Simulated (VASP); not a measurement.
# Mg₂Si, Mg₂Ge and Mg₂Sn side by side

Mg₂Si, Mg₂Ge and Mg₂Sn in one structure type (Fm3̄m), each calculated in VASP with the r²SCAN functional. They differ in one element alone, Si, Ge and Sn, which stand in one column of the periodic table. Each panel has its zero at its own valence-band top.

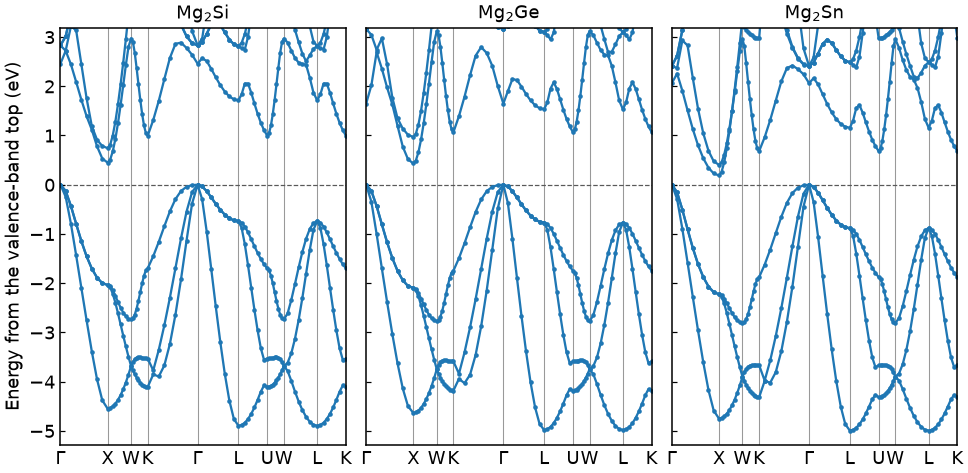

```
compound  a (Å)  gap on the path (eV)      kind  valence top  conduction bottom
   Mg₂Si   6.35                  0.45  indirect            Γ                  X
   Mg₂Ge   6.37                  0.43  indirect            Γ                  X
   Mg₂Sn   6.74                  0.19  indirect            Γ                  X
```

From Mg₂Si to Mg₂Sn the gap falls at each step, from 0.45 to 0.19 eV. All three gaps are indirect on this path. Spin–orbit coupling is left out, which matters most for the heaviest of them.

Run times and hardware (VASP, SCF and bands, r2SCAN, 3 atoms, k-mesh 6×6×6), on shared hosts:

| formula | cutoff | hardware | wall time |
| --- | --- | --- | --- |
| Mg2Si | 350 eV | 4 MPI ranks of Intel Xeon Platinum 8375C at 2.90GHz (Ice Lake) | 43 s |
| Mg2Ge | 360 eV | 4 MPI ranks of Intel Xeon Platinum 8559C (Emerald Rapids) | 36 s |
| Mg2Sn | 350 eV | 4 MPI ranks of AMD EPYC 7R43 (Zen 3) | 84 s |
